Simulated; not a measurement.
Consider MnPd, space group P4/mmm.

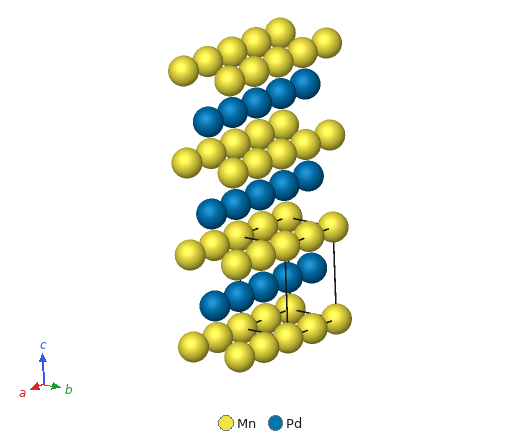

The structure (manganese yellow, palladium blue). 2×1×3 cells are drawn. Some periodic images of atoms are drawn too.

It takes space group P4/mmm (No. 123, tetragonal). The conventional cell has a = 2.877 Å, b = 2.877 Å, c = 3.585 Å, α = 90.00°, β = 90.00°, γ = 90.00°. Mn has 8 Pd at 2.71 Å and 4 Mn at 2.88 Å nearest. Pd has 8 Mn at 2.71 Å and 4 Pd at 2.88 Å nearest. Farther neighbours are not listed.

```
Mn Pd
1.0
     5.75400    0.00000    0.00000
     2.87700    2.87700    0.00000
     0.00000    0.00000    3.58500
Mn Pd
2 2
Direct
  0.00000 0.00000 0.00000
  0.50000 0.00000 0.00000
  0.00000 0.50000 0.50000
  0.50000 0.50000 0.50000
```

Method: PBE; plane-wave spin-polarised DFT, collinear, default PAW files, exchange couplings from one run's states. Settings: cutoff 420 eV, 7×14×10 k-mesh, Fermi-Dirac occupations, smearing width 0.1 eV, search for lower states off, 8×16×14 mesh for the sums, bands up to c49, starting moments 3.8 -3.8 0 0 μB. Functional: PBE. Couplings at constrained moments. The cell is a database entry; whether it is the phase that this substance takes at low temperature was not checked, so the results belong to this structure alone. The program's own search for lower states was off in the run that this rests on.

Adiabatic magnons with no anisotropy gap and no damping.

**Question.** Predict the magnon branches.

Without anisotropy a common turn of all spins costs nothing, so the lowest branch starts at zero at Γ. It rises linearly in q, as in an antiferromagnet. The highest branch reaches 197 meV on this path, between R and A. No branch goes negative on this path.

Magnon branches along the path, in meV:

| point | branch 1 | branch 2 |
| --- | --- | --- |
| Γ | 0.0 | 0.0 |
| X | 142.1 | 142.1 |
| M | 102.4 | 102.4 |
| Γ | 0.0 | 0.0 |
| Z | 116.2 | 116.2 |
| R | 178.7 | 178.7 |
| A | 197.2 | 197.2 |

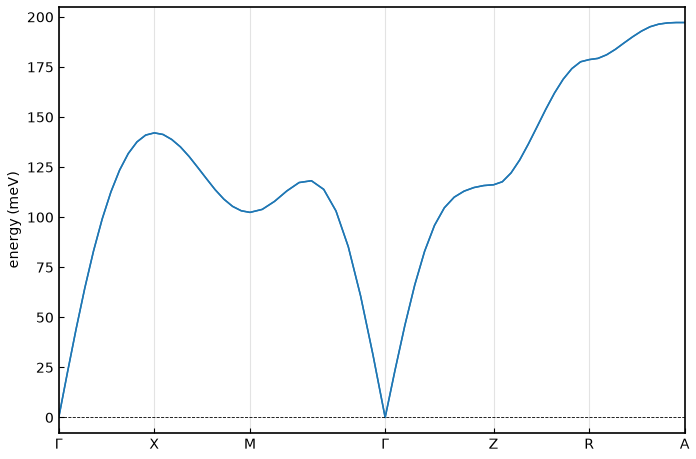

Magnon branches along the path.

Cost of the run (SCF, exchange couplings and bands, from a saved state, PBE, spin-polarised, MnPd, 4 atoms, k-mesh 7×14×10, cutoff 420 eV): 28 min of wall time on 2 threads of Intel Xeon Platinum 8488C (Sapphire Rapids), shared host. The earlier runs whose files it reads are not counted.

[Logs and program files are shortened in this print: banners, set-up blocks, solver, clock and traceback lines can be left out without a mark of their own.]

[Logs are printed without paths, hosts, clocks, repeated set-up lines and the standing remarks that a program may print on its own settings, such as how far it seeks lower states.]

[Hosts, paths, dates, database ids (printed as entryN), source tags and the programs' standing remarks are cut or masked in the printed files.]

[Where a cell is said to come from a database of computed structures, the database is the Materials Project.]
